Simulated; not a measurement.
# Bands of AgI along high-symmetry lines

AgI (space group P6₃mc, No. 186), with a = 4.590 Å and c = 7.520 Å. The plot shows bands computed with PBE and spin–orbit coupling (a plane-wave cutoff of 420 eV and 6 × 6 × 4 k-points). Dots are the computed points. Zero is the top of the valence band.

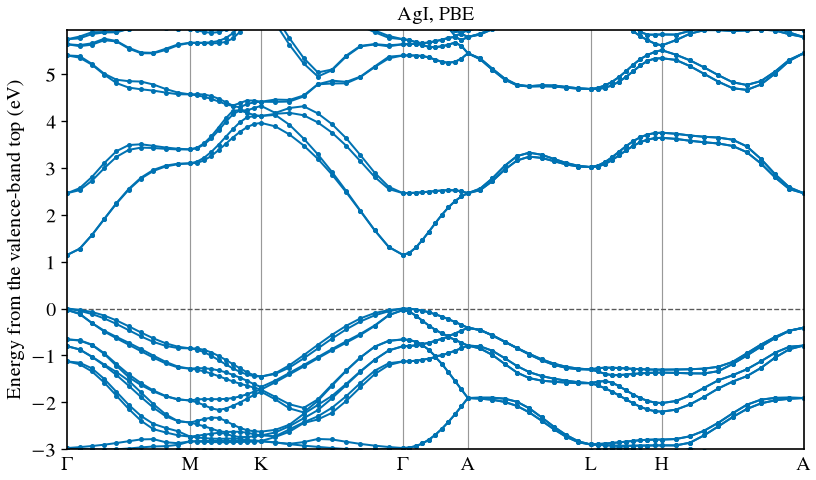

**Where on the path is the highest filled state?** At Γ.

**Where does the lowest empty state lie?** At Γ.

**Is the gap on this path direct, and how large is it?** Direct, 1.15 eV.

Gaps from PBE tend to fall short of measured ones, often by a third or more.

Cost of the run (SCF, bands and DOS, PBE, spin-orbit, AgI, 4 atoms, k-mesh 6×6×4, cutoff 420 eV, dense mesh 12×12×6): 54 s of wall time on 4 threads of AMD EPYC 9B45 (Zen 5), shared host.
